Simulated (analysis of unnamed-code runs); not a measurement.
# A hopping polaron: hole on O in BaTiO₃

In BaTiO₃ (R3m) one electron was removed, and the hole traps itself on an O atom with the lattice distorted round it. The picture follows the energy (PBEsol+U, 60 atoms) while all atoms move in a straight line from the structure with the hole on one atom to that with it on another, 2.8 Å away, keeping the lowest state found at each point.

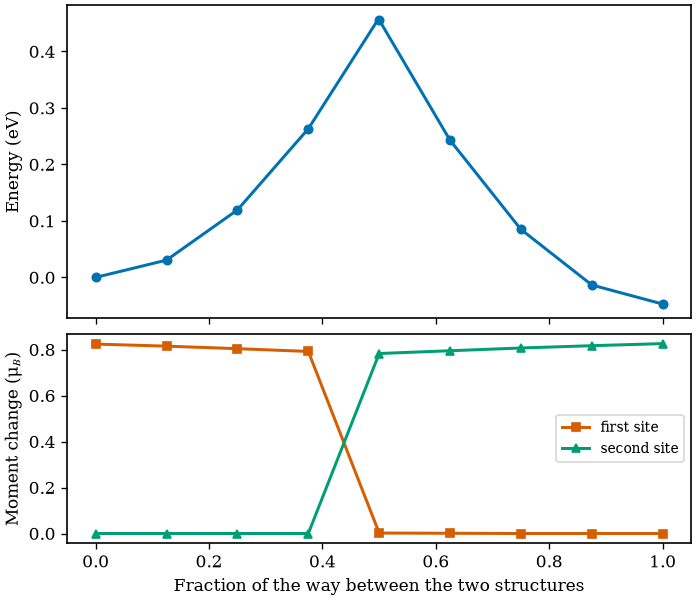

The energy rises to about 0.46 eV, where the state with the hole on the first atom crosses that with it on the second, 0.50 of the way along and the end lies 0.05 eV below the start. At the start the hole sits on the first O atom, whose moment differs from that in the host by 0.82 μB; at the end it sits on the second. The straight line between the structures isn't the lowest path, and only a few of its points were run, so this is a rough figure for the barrier. Both the trapping and the barrier depend on the U that was chosen.

Values given without a source come from calculations.

Wall times in the study that this comes from, which may hold more runs than are used here (BaTiO3, 60 atoms, k-mesh 1×1×1, cutoff 420 eV), all on 8 threads of Arm Neoverse V2, shared host:

| run | level | charge | runs | wall time |
| --- | --- | --- | --- | --- |
| relaxation of atoms | PBEsol+U | 0 | 1 | 41 s |
| relaxation of atoms | PBEsol+U, spin-polarised | +1 | 2 | 1.9 to 2.2 min each |
| SCF, from a saved state | PBEsol+U, spin-polarised | +1 | 10 | 16 to 27 s each |
| SCF | PBEsol+U, spin-polarised | +1 | 1 | 20 s |

Each time is that of one step. Some steps read the files of earlier runs, which need not all be listed here.
